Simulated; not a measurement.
# Charge state +1 of V_O in MgO (Fm-3m)

One charge state (+1) of a vacancy in MgO (Fm-3m), run in a cell of 54 host atoms with 1 O taken out.

Method: plane-wave PAW DFT, r2SCAN; relaxation and single points of a defect supercell at fixed charge in a uniform background.

### Step 1. The starting structure

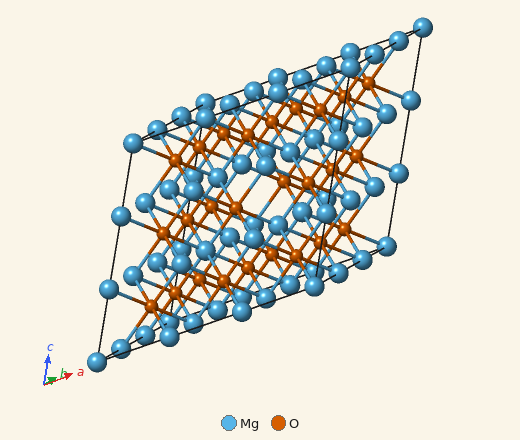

The cell as given, slightly off an axis (magnesium blue, oxygen orange). Bonds to atoms that aren't drawn are left out. Some periodic images of atoms are drawn too.

The cell holds 53 atoms: 27 Mg and 26 O. Cell: a = 8.925 Å, b = 8.925 Å, c = 8.925 Å, α = 60.0°, β = 60.0°, γ = 60.0°. It derives from MgO (space group Fm-3m). Nearest the centre at fractional (0.500, 0.500, 0.500): Mg46 at 2.10 Å, Mg50 at 2.10 Å, Mg34 at 2.10 Å, Mg28 at 2.10 Å, Mg44 at 2.10 Å, Mg32 at 2.10 Å, O29 at 2.98 Å, O12 at 2.98 Å. The cell carries charge +1.

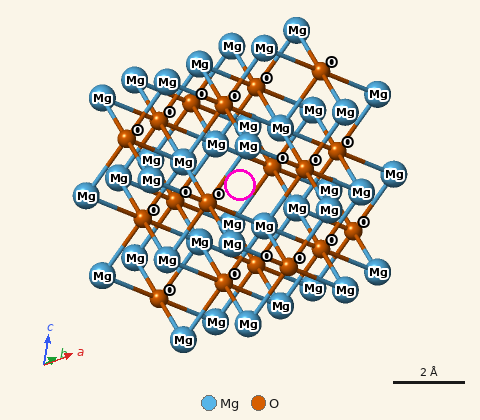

The atoms within 5 Å of the centre. A ring marks the centre wherever it is empty.

As a file:

```xyz
53
Lattice="0.0000 6.3112 6.3112 6.3112 0.0000 6.3112 6.3112 6.3112 0.0000" Properties=species:S:1:pos:R:3 pbc="T T T"
Mg    0.0000    0.0000    0.0000
O     2.1037    2.1037    2.1037
Mg    2.1037    2.1037    0.0000
O     4.2075    4.2075    2.1037
Mg    4.2075    4.2075    0.0000
O     6.3112    6.3112    2.1037
Mg    2.1037    0.0000    2.1037
O     4.2075    2.1037    4.2075
Mg    4.2075    2.1037    2.1037
O     6.3112    4.2075    4.2075
Mg    6.3112    4.2075    2.1037
O     8.4150    6.3112    4.2075
Mg    4.2075    0.0000    4.2075
O     6.3112    2.1037    6.3112
Mg    6.3112    2.1037    4.2075
O     8.4150    4.2075    6.3112
Mg    8.4150    4.2075    4.2075
O    10.5187    6.3112    6.3112
Mg    0.0000    2.1037    2.1037
O     2.1037    4.2075    4.2075
Mg    2.1037    4.2075    2.1037
O     4.2075    6.3112    4.2075
Mg    4.2075    6.3112    2.1037
O     6.3112    8.4150    4.2075
Mg    2.1037    2.1037    4.2075
O     4.2075    4.2075    6.3112
Mg    4.2075    4.2075    4.2075
Mg    6.3112    6.3112    4.2075
O     8.4150    8.4150    6.3112
Mg    4.2075    2.1037    6.3112
O     6.3112    4.2075    8.4150
Mg    6.3112    4.2075    6.3112
O     8.4150    6.3112    8.4150
Mg    8.4150    6.3112    6.3112
O    10.5187    8.4150    8.4150
Mg    0.0000    4.2075    4.2075
O     2.1037    6.3112    6.3112
Mg    2.1037    6.3112    4.2075
O     4.2075    8.4150    6.3112
Mg    4.2075    8.4150    4.2075
O     6.3112   10.5187    6.3112
Mg    2.1037    4.2075    6.3112
O     4.2075    6.3112    8.4150
Mg    4.2075    6.3112    6.3112
O     6.3112    8.4150    8.4150
Mg    6.3112    8.4150    6.3112
O     8.4150   10.5187    8.4150
Mg    4.2075    4.2075    8.4150
O     6.3112    6.3112   10.5187
Mg    6.3112    6.3112    8.4150
O     8.4150    8.4150   10.5187
Mg    8.4150    8.4150    8.4150
O    10.5187   10.5187   10.5187
```

The host's dielectric constants go in as inputs: 3.24 for the electrons alone, 10.37 with the ions, from a response run on this crystal (DFPT, PBEsol) at that run's own cell.

The cell's shortest repeat is 8.9 Å.

The total moment is held at 1 μB.

### Step 2. Relaxation, r2SCAN

Each atom starts 0.05 Å or so off its site in a random direction: a symmetric start keeps its symmetry, and would miss off-centre moves and Jahn–Teller distortions. Forces are taken at one point at (¼, ¼, ¼). The cell holds 1 electron fewer than the neutral one, with a uniform background that keeps it neutral on the whole. The electron count is odd, so at least one spin is unpaired; this run locks the moment at 1 μB.

Input file qp1_M1.relax/input.yaml:

```yaml
crystal:
  lattice:
    - [0.0, 2.10374764, 2.10374764]
    - [2.10374764, 0.0, 2.10374764]
    - [2.10374764, 2.10374764, 0.0]
  atoms:
    - { symbol: Mg, position: [0.0, 0.0, 0.0] }
    - { symbol: O, position: [0.5, 0.5, 0.5] }
  supercell: [3, 3, 3]
  defects: [{ vacancy: 27 }]
total_charge: 1
basis:
  ecutwfc: 500
  xc_grid: 2
hamiltonian:
  xc: r2scan
  pseudopotentials: { kind: paw, paw: { folder: soft_1 } }
kpoints:
  mp_grid: { grid: [1, 1, 1], shift: [0.25, 0.25, 0.25] }
magnetization:
  spin_polarized: true
  initial_magnetization: 1
  spin_locking: { lock_magnetization: hard }
scf:
  occupations: { method: fixed }
  max_iter: 100
output:
  forces: true
  charged_corrections: { epsilon: 3.24, static_epsilon: 10.37 }
relax:
  f_tol: 0.02
  max_steps: 80
  random_displacement: { amplitude: 0.05, seed: 4054 }
checkpoint:
  write: "../qp1_M1.relax.run"
  compress: false
  write_wavefunctions: true
  write_every: 100000
```

Started as:

```console
$ dft run input.yaml --threads 4 --pin off --max-ram 7536MiB --backend cpu --events-out ev --progress --plain --runs-dir out
```

Numbers of over 12 decimals in the logs are rounded to 6 here.

What it wrote:

```text
[... repeated set-up lines and file paths are left out, and long positions are rounded to six places ...]
Warning: This run holds its total moment fixed (magnetization.spin_locking.lock_magnetization: hard) and mixes its density by anderson or broyden (scf.mixing.algorithm, typed or taken by auto). [...]
Engine: dft, aarch64-unknown-linux-gnu
Pseudopotentials: kind: paw
Pseudopotential: Mg, paw, valence charge 10, recommended cutoff 500 eV (meta_gga), soft_1/Mg.paw
Pseudopotential: O, paw, valence charge 6, recommended cutoff 500 eV (meta_gga), soft_1/O.paw
Functional definition: r2SCAN
  parameter k0 = 0.174
  parameter k1 = 0.065
  parameter a1 = 4.9479
  exchange = r2scan_x(k0 = k0, k1 = k1, a1 = a1)
  correlation = r2scan_c
Crystal: 53 atoms, lattice volume = 502.776 Å³
Basis set: ecut = 500 eV, 12675 PW (Γ), exchange–correlation on 144×144×144 points (8 copies of the dense FFT grid, shifted against one another)
Bands: 266, of which v1, the nominal top of the filled ones, is band 213 counted from 1 (212 counted from 0)
Symmetry: 1 space group operations
k-points: 1
Non-local potential: Mg, projectors of the file, l = 0: 3, l = 1: 2, l = 2: 1
Non-local potential: O, projectors of the file, l = 0: 2, l = 1: 2, l = 2: 1
PAW form: soft (Blöchl's): semilocal exchange-correlation on the pseudo side does not see the compensation charge
PAW frozen core: Mg, regenerated for the run's functional (the file was generated under x = pbe(κ = 0.804, μ = 0.219515), c = pbe(β = 0.066725))
PAW frozen core: O, regenerated for the run's functional (the file was generated under x = pbe(κ = 0.804, μ = 0.219515), c = pbe(β = 0.066725))
PAW one-centre angular grid: Mg, 302 points (default); XC on 224 Gauss nodes
PAW one-centre angular grid: O, 302 points (default); XC on 160 Gauss nodes
Initial density: superposition of atomic densities (chi_scale 0.1, normalization cell, long waves kept (reshape's long-wave potential 0.30 eV rms))
Starting moments: Σ|m| = 1 μB on 53 of 53 sites
Initial wavefunctions: pseudopotential atomic-orbital guess
Functional: x = r2scan, c = r2scan; τ floored in thin density (d = 2e-4 eV/Å³)
SCF iter   1: F=—  HF=-66879.272576 eV  |F-HF|=—  |Δ(HF+E_count)|=         —  Δρ=4.39e-2 (↑3.99e-2 ↓4.39e-2)  dr2=1.86e1  dr2_τ=4.35e-1  dr2_m=7.99e-2  M=1.000 μB ∫|m|=1.057 μB  β_m=1.20  ethr=3.10e-3  ⟨swp⟩=5.0  Hψ=1534  notcnv=0  defer=100
preconditioner: auto → Resta (q_TF=auto, 2.653 Å⁻¹)  ε∞=3.0  [insulator: Δε(μ)=1.669 eV  Ē_g=16.809 eV  n_scr=168 (ndim 8)  ℏωp=23.9 eV  f_vac=0.000  ε∞_Penn≈3.0]
spin=Collinear: Resta preconditioning applied to the charge; magnetization (m = ρ↑ − ρ↓) channel mixes plain (no charge-response kernel on spin).
SCF iter   2: F=—  HF=-66884.941915 eV  |F-HF|=—  |Δ(HF+E_count)|=    5.67e0  Δρ=2.94e-2 (↑2.94e-2 ↓2.87e-2)  dr2=9.76e0  dr2_τ=8.46e-2  dr2_m=1.96e-3  M=1.000 μB ∫|m|=1.130 μB  β_m=1.20  ethr=3.10e-3  ⟨swp⟩=4.0  Hψ=1004  notcnv=0  defer=99  κ⁻¹=1.0e0(r=1)
SCF iter   3: F=—  HF=-66888.910304 eV  |F-HF|=—  |Δ(HF+E_count)|=    3.97e0  Δρ=9.22e-3 (↑8.37e-3 ↓9.22e-3)  dr2=1.00e0  dr2_τ=2.83e-2  dr2_m=8.63e-3  M=1.000 μB ∫|m|=1.097 μB  β_m=1.20  ethr=2.30e-3  ⟨swp⟩=2.0  Hψ=881  notcnv=0  defer=101  κ⁻¹=9.1e-2(r=2)
SCF iter   4: F=—  HF=-66889.921467 eV  |F-HF|=—  |Δ(HF+E_count)|=    1.01e0  Δρ=4.60e-3 (↑4.27e-3 ↓4.60e-3)  dr2=1.57e-1  dr2_τ=3.35e-3  dr2_m=1.38e-3  M=1.000 μB ∫|m|=1.093 μB  β_m=1.20  ethr=2.36e-4  ⟨swp⟩=3.5  Hψ=817  notcnv=0  defer=103  κ⁻¹=8.8e-3(r=3)
SCF iter   5: F=—  HF=-66889.992207 eV  |F-HF|=—  |Δ(HF+E_count)|=   7.07e-2  Δρ=2.08e-3 (↑2.08e-3 ↓1.78e-3)  dr2=3.23e-2  dr2_τ=5.58e-4  dr2_m=9.11e-4  M=1.000 μB ∫|m|=1.088 μB  β_m=1.20  ethr=3.68e-5  ⟨swp⟩=2.5  Hψ=864  notcnv=0  defer=103  κ⁻¹=3.9e-3(r=4)
SCF iter   6: F=—  HF=-66890.016162 eV  |F-HF|=—  |Δ(HF+E_count)|=   2.40e-2  Δρ=4.81e-4 (↑4.80e-4 ↓4.81e-4)  dr2=1.62e-3  dr2_τ=7.06e-5  dr2_m=3.61e-5  M=1.000 μB ∫|m|=1.086 μB  β_m=1.20  ethr=7.60e-6  ⟨swp⟩=3.0  Hψ=866  notcnv=0  defer=103  κ⁻¹=2.4e-4(r=5)
SCF iter   7: F=—  HF=-66890.020940 eV  |F-HF|=—  |Δ(HF+E_count)|=   4.78e-3  Δρ=3.16e-4 (↑3.16e-4 ↓3.15e-4)  dr2=6.26e-4  dr2_τ=3.02e-5  dr2_m=2.44e-6  M=1.000 μB ∫|m|=1.088 μB  β_m=1.20  ethr=3.81e-7  ⟨swp⟩=2.0  Hψ=961  notcnv=0  defer=103  κ⁻¹=3.8e-5(r=6)
SCF iter   8: F=—  HF=-66890.023562 eV  |F-HF|=—  |Δ(HF+E_count)|=   2.62e-3  Δρ=1.21e-4 (↑1.14e-4 ↓1.21e-4)  dr2=9.83e-5  dr2_τ=4.05e-6  dr2_m=1.15e-6  M=1.000 μB ∫|m|=1.089 μB  β_m=1.20  ethr=1.47e-7  ⟨swp⟩=2.0  Hψ=863  notcnv=0  defer=103  κ⁻¹=5.9e-6(r=7)
SCF iter   9: F=—  HF=-66890.023810 eV  |F-HF|=—  |Δ(HF+E_count)|=   2.48e-4  Δρ=3.32e-5 (↑3.32e-5 ↓3.22e-5)  dr2=7.78e-6  dr2_τ=2.57e-7  dr2_m=2.50e-7  M=1.000 μB ∫|m|=1.088 μB  β_m=1.20  ethr=2.35e-9  ⟨swp⟩=2.0  Hψ=1610  notcnv=0  κ⁻¹=1.4e-6(r=8)
SCF iter  10: F=—  HF=-66890.023825 eV  |F-HF|=—  |Δ(HF+E_count)|=   1.52e-5  Δρ=1.91e-5 (↑1.91e-5 ↓1.91e-5)  dr2=2.02e-6  dr2_τ=8.97e-8  dr2_m=4.20e-8  M=1.000 μB ∫|m|=1.088 μB  β_m=1.20  ethr=1.83e-9  ⟨swp⟩=3.5  Hψ=1170  notcnv=0  κ⁻¹=2.3e-7(r=8)
SCF iter  11: F=-66890.023837 eV  HF=-66890.023834 eV  |F-HF|=3.60e-6  |Δ(HF+E_count)|=   8.15e-6  Δρ=1.13e-5 (↑1.13e-5 ↓1.11e-5)  dr2=7.64e-7  dr2_τ=3.37e-8  dr2_m=3.73e-9  M=1.000 μB ∫|m|=1.088 μB  ethr=4.75e-10  ⟨swp⟩=3.0  Hψ=1004  notcnv=0
SCF 1 converged in 11 iterations: F = -66890.023837 eV  dr2 = 7.64e-7
  greatest PAW one-centre occupation: 1.000 electrons in one spin orbital (limit 2), on the Mg atom at site 26 (counted from 0), in its partial waves of l = 0
relax step   1: F+E_penalty+E_count = -66890.02383716 eV  Δ(F+E_penalty+E_count) = +0.000e0 eV  max|allowed force component| = 1.580e0 eV/Å  Δτ_max = 0.0000 Å  (11 SCF iters, dr2 threshold 1.00e-5 eV, accepted)
[... the SCF cycles and remarks between the steps are left out from here to the last step ...]
relax step   2: F+E_penalty+E_count = -66891.06284678 eV  Δ(F+E_penalty+E_count) = -1.039e0 eV  max|allowed force component| = 5.979e-1 eV/Å  Δτ_max = 0.1001 Å  (7 SCF iters, dr2 threshold 1.00e-4 eV, accepted)
relax step   3: F+E_penalty+E_count = -66891.33905243 eV  Δ(F+E_penalty+E_count) = -2.762e-1 eV  max|allowed force component| = 1.378e-2 eV/Å  Δτ_max = 0.0458 Å  (7 SCF iters, dr2 threshold 2.23e-5 eV, accepted)
iter 1 solved again at ethr=8.85e-10 eV; its pass at ethr=3.10e-3 eV (dr2=3.76e-6 eV) is discarded
SCF iter   1: F=—  HF=-66891.339048 eV  |F-HF|=—  |Δ(HF+E_count)|=         —  Δρ=2.03e-5 (↑2.03e-5 ↓1.89e-5)  dr2=3.76e-6  dr2_τ=1.43e-7  dr2_m=8.62e-8  M=1.000 μB ∫|m|=1.074 μB  β_m=1.20  ethr=8.85e-10  ⟨swp⟩=1.0  Hψ=1294  notcnv=0  defer=98
SCF iter   2: F=—  HF=-66891.339050 eV  |F-HF|=—  |Δ(HF+E_count)|=   2.29e-6  Δρ=1.44e-5 (↑1.39e-5 ↓1.44e-5)  dr2=2.13e-6  dr2_τ=6.37e-8  dr2_m=4.04e-9  M=1.000 μB ∫|m|=1.074 μB  β_m=1.20  ethr=8.85e-10  ⟨swp⟩=2.0  Hψ=513  notcnv=0  defer=98  κ⁻¹=1.0e0(r=1)
SCF iter   3: F=—  HF=-66891.339053 eV  |F-HF|=—  |Δ(HF+E_count)|=   2.45e-6  Δρ=5.92e-6 (↑5.92e-6 ↓5.50e-6)  dr2=3.91e-7  dr2_τ=8.60e-9  dr2_m=1.73e-8  M=1.000 μB ∫|m|=1.074 μB  β_m=1.20  ethr=5.01e-10  ⟨swp⟩=2.0  Hψ=716  notcnv=0  defer=98  κ⁻¹=1.6e-1(r=2)
SCF iter   4: F=—  HF=-66891.339053 eV  |F-HF|=—  |Δ(HF+E_count)|=   4.80e-7  Δρ=2.19e-6 (↑2.19e-6 ↓1.93e-6)  dr2=6.08e-8  dr2_τ=6.65e-10  dr2_m=1.12e-9  M=1.000 μB ∫|m|=1.074 μB  β_m=1.20  ethr=2.35e-11  ⟨swp⟩=2.0  Hψ=1730  notcnv=0  κ⁻¹=3.8e-2(r=3)
SCF iter   5: F=-66891.339053 eV  HF=-66891.339053 eV  |F-HF|=4.50e-9  |Δ(HF+E_count)|=   1.76e-8  Δρ=1.24e-6 (↑1.19e-6 ↓1.24e-6)  dr2=1.52e-8  dr2_τ=2.90e-10  dr2_m=4.01e-11  M=1.000 μB ∫|m|=1.074 μB  ethr=1.43e-11  ⟨swp⟩=3.0  Hψ=1188  notcnv=0
SCF 4 converged in 5 iterations: F = -66891.339053 eV  dr2 = 1.52e-8
relax step   4: F+E_penalty+E_count = -66891.33905326 eV  Δ(F+E_penalty+E_count) = -8.273e-7 eV  max|allowed force component| = 1.385e-2 eV/Å  Δτ_max = 0.0000 Å  (5 SCF iters, accepted)
NSCF: frozen V_eff on 1 k-points
the band table was solved once a step of the walk had ended and its energy, with any forces and stress, was formed, with the checks that follow a solve (2225 applications of the Hamiltonian). They found nothing against the state; [...]
iter 1 solved again at ethr=3.55e-12 eV; its pass at ethr=3.10e-3 eV (dr2=1.51e-8 eV) is discarded
SCF iter   1: F=—  HF=-66891.339053 eV  |F-HF|=—  |Δ(HF+E_count)|=         —  Δρ=1.24e-6 (↑1.18e-6 ↓1.24e-6)  dr2=1.51e-8  dr2_τ=2.89e-10  dr2_m=4.06e-11  M=1.000 μB ∫|m|=1.074 μB  β_m=1.20  ethr=3.55e-12  ⟨swp⟩=1.0  Hψ=1476  notcnv=0
SCF iter   2: F=-66891.339053 eV  HF=-66891.339053 eV  |F-HF|=2.97e-9  |Δ(HF+E_count)|=   2.85e-9  Δρ=8.73e-7 (↑8.73e-7 ↓8.61e-7)  dr2=8.23e-9  dr2_τ=1.50e-10  dr2_m=1.71e-12  M=1.000 μB ∫|m|=1.074 μB  ethr=3.55e-12  ⟨swp⟩=2.0  Hψ=965  notcnv=0
SCF 5 converged in 2 iterations: F = -66891.339053 eV  dr2 = 8.23e-9
NSCF: frozen V_eff on 1 k-points
the band table was solved once a step of the walk had ended and its energy, with any forces and stress, was formed, with the checks that follow a solve (1558 applications of the Hamiltonian). They found nothing against the state; [...]
SCF converged after 2 iterations
Stability not checked: this state was not tested for a lower state beside it, because the mixer in use, unlike msr1, does not test its closes by its own steps (another_mixer; see scf.mixing.algorithm and scf.lower_state_search)
Magnetization: 1.0000 μB (213.0000 up, 212.0000 down)
Absolute magnetization: 1.0672 μB (∫|ρ↑−ρ↓|, with the PAW one-centre terms)
Spin contamination: 0.0021 ħ² per cell (⟨S²⟩ above its minimum at these occupations)
Per-site moments (μB) at R_I (Å): [(2.1410409736761254e-5, 0.862120), (0.000393308, 0.866786), (0.000904827, 0.866413), [... 50 left out ...]
Free energy (F): -66891.339053 eV
Harris-Foulkes:  -66891.339053 eV  (|F-HF|=2.97e-9)
Internal energy: -66891.339053 eV  (E = F + TS)
E sigma→0 (E₀):  -66891.339053 eV
Fermi energy:    9.385353 (↑ 9.385353, ↓ 7.481438) eV
--- Per-component energies (eV) ---
  E_band       = -8499.677627
  E_kinetic    = 6418.912423
  E_local      = -46271.949124  (includes V_loc(G=0)·N_el)
  E_nonlocal   = 6607.078808
  E_hartree    = 15484.956811
  E_xc         = -2583.138746
  E_vxc        = -3721.255856  (∫ρ·V_xc dr)
  E_paw        = -12503.934593  (= ΣΔE_a)
  E_vpaw       = -2740.166367  (= ΣTr[D̂ρ^β])
  E_aug_tail   = 0.007283  (compensation charges beyond the density's cutoff)
  E_vtau       = 237.781922  (kinetic-family band-sum trace: ∫τ·v_τ [+ j·A + Jᵃ·Aᵃ] dr)
  E_ewald      = -34041.733829
  E_core_change = -1.538087  (= ΣΔE_core)
  E_smearing   = -0.000000  (= −TS)
  E_closure    = -0.000000  (closes the sum)
  E_deformation_potential = 18.141862  (in the stress; not in F)
  Σ components = -66891.339053   (vs F -66891.339053, Δ=0.00e0)
--- Forces (eV/Å), atoms counted from 1 ---
  atom   1  Mg    -0.00491895     0.00755769    -0.00092931
  atom   2  O      0.00268338    -0.00223163     0.00123343
  [... 9 atoms left out ...]
  atom  12  O      0.00461571    -0.00273396    -0.00038281
  [... 3 atoms left out ...]
  atom  16  O      0.00755212    -0.00892294    -0.00073164
  [... 11 atoms left out ...]
  atom  28  Mg    -0.00090682    -0.01039964    -0.01210071
  atom  29  O      0.00145681     0.00419030    -0.00035771
  [... 1 atom left out ...]
  atom  31  O     -0.00139643    -0.01359208     0.00494066
  atom  32  Mg     0.00230699    -0.00387851     0.00343168
  [... 1 atom left out ...]
  atom  34  Mg     0.00341214    -0.00179105     0.00892343
  [... 9 atoms left out ...]
  atom  44  Mg    -0.01117420    -0.00432652     0.00181648
  [... 1 atom left out ...]
  atom  46  Mg     0.00414022     0.01365886     0.00611453
  [... 3 atoms left out ...]
  atom  50  Mg     0.00061235     0.00015781     0.00555807
  [... 3 atoms left out ...]
  max |Σ_I F_I| component: 1.21e-2 eV/Å
--- Charged-cell corrections in eV (Makov–Payne, q = +1.000 e, ε = 10.370) ---
  F (periodic)     = -66891.339053  (uncorrected; the corrections below are reported, never added to it)
  E_corr1          = +0.252188  (monopole, q²α_M/2εL)
  F Makov-Payne    = -66891.086865  (F + E_corr1; no measured alignment; for a localised charge, not one spread in a band: unchecked)
  no potential alignment in this run, which stands beside a crystal: run the host's input off dft write-host-input, and read the two finished runs by dft place-levels (neither reads a slab, a wire or a sheet, whose cell leaves a vacuum)
--- Band table (eV) ---
  k-point 0 ↑: bands = ["-67.5081", "-67.5071", "-67.5062", "-67.5042", [... 258 left out ...] "20.9647", "21.1640", "21.1648", "21.2590"]
  k-point 0 ↓: bands = ["-67.5008", "-67.4999", "-67.4990", "-67.4970", [... 258 left out ...] "20.9872", "21.1768", "21.1775", "21.2774"]
--- Relaxed structure (4 steps of the walk, 4 accepted, 0 SCFs on fresh bases) ---
  F+E_penalty+E_count = -66891.33905326 eV   max|allowed force component| = 1.385e-2 eV/Å
  atoms:
    - { symbol: Mg, position: [-0.000189, -3.149825449632862e-5, -0.000261] }
    - { symbol: O, position: [0.166402, 0.166238, 0.166311] }
    [... 9 atoms left out ...]
    - { symbol: O, position: [0.169279, 0.499765, 0.830498] }
    [... 3 atoms left out ...]
    - { symbol: O, position: [0.169381, 0.830338, 0.499847] }
    [... 11 atoms left out ...]
    - { symbol: Mg, position: [0.325367, 0.325214, 0.674376] }
    - { symbol: O, position: [0.499904, 0.499872, 0.830355] }
    [... 1 atom left out ...]
    - { symbol: O, position: [0.499933, 0.830347, 0.169308] }
    - { symbol: Mg, position: [0.325230, 0.674370, 0.325175] }
    [... 1 atom left out ...]
    - { symbol: Mg, position: [0.325264, 0.674382, 0.674584] }
    [... 9 atoms left out ...]
    - { symbol: Mg, position: [0.674389, 0.325242, 0.325267] }
    [... 1 atom left out ...]
    - { symbol: Mg, position: [0.674470, 0.325327, 0.674352] }
    [... 3 atoms left out ...]
    - { symbol: Mg, position: [0.674500, 0.674471, 0.325288] }
    [... 3 atoms left out ...]
```

It took 98 s on 4 threads of Arm Neoverse V2, shared host; peak memory 2.4 GiB; 6.4 min of CPU time.

Relaxation path:

```tsv
step	energy less that of the first step (eV)	largest force component (eV/Å)
1	0.0000	1.5795
2	-1.0390	0.5979
3	-1.3152	0.0138
4	-1.3152	0.0138
```

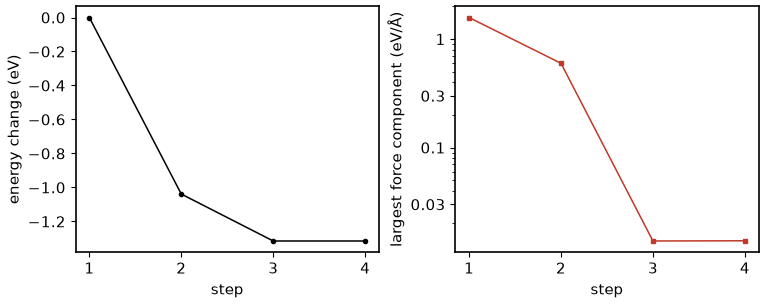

Energy and largest force along the relaxation.

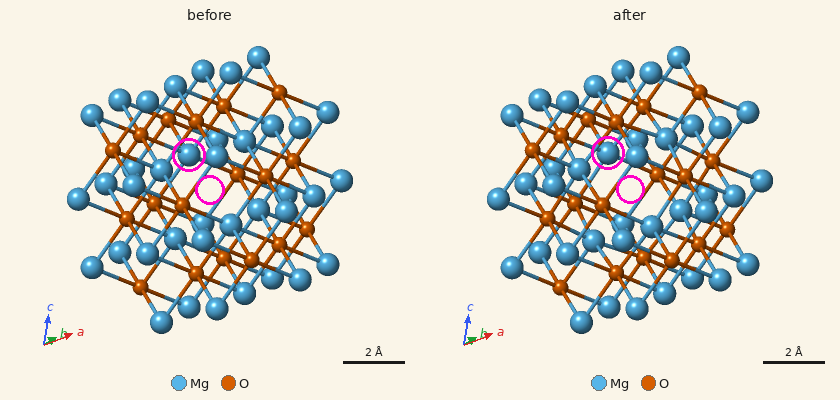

Before and after: the atoms that start within 5 Å of the centre. Mg34, which moves most, is ringed if it is among them. A ring with no atom in it marks the empty centre.

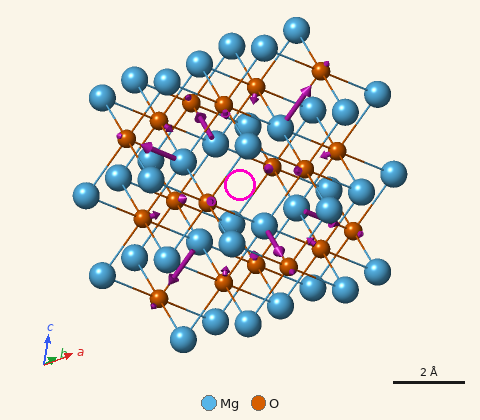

Displacements in the relaxation from the typed sites near the centre, exaggerated, the mean shift taken out; the longest in the cell stands for 0.10 Å. A ring marks the centre wherever it is empty.

The atoms that moved most (Å, from the sites as typed, ahead of the random displacement, the mean shift of all atoms taken out):

```tsv
atom	dx	dy	dz	length
Mg34	0.101	0.001	-0.001	0.101
Mg32	-0.001	-0.101	-0.001	0.101
Mg50	0.001	0.001	0.100	0.100
Mg28	0.000	0.000	-0.100	0.100
Mg44	-0.100	0.000	-0.001	0.100
Mg46	0.000	0.100	0.000	0.100
O31	0.000	0.018	-0.018	0.025
O16	-0.018	0.018	0.000	0.025
```

The largest force component ends at 0.0138 eV/Å, within the tolerance of 0.02 eV/Å. The energy fell by 1.32 eV, counted from the randomly displaced start.

The atoms nearest to the centre after the run:

```tsv
atom	distance (Å)
Mg46	2.202
Mg34	2.202
Mg50	2.202
Mg28	2.205
Mg44	2.206
Mg32	2.206
O29	2.948
O33	2.948
O45	2.948
O16	2.950
O31	2.950
O24	2.951
O12	2.951
O43	2.951
O39	2.951
O10	2.953
```

[end of part 1 of 2]

[Logs are printed without paths, hosts, clocks, repeated set-up lines and the standing remarks that a program may print on its own settings, such as how far it seeks lower states.]

[Hosts, paths, dates, database ids (printed as entryN), source tags and the programs' standing remarks are cut or masked in the printed files.]

[A defect's name tells the site on which it was built; relaxed atoms can leave that site.]

[For some hosts the program warned that the k-mesh of the response run may be too coarse for force constants and the static dielectric constant; such warnings are not shown here.]
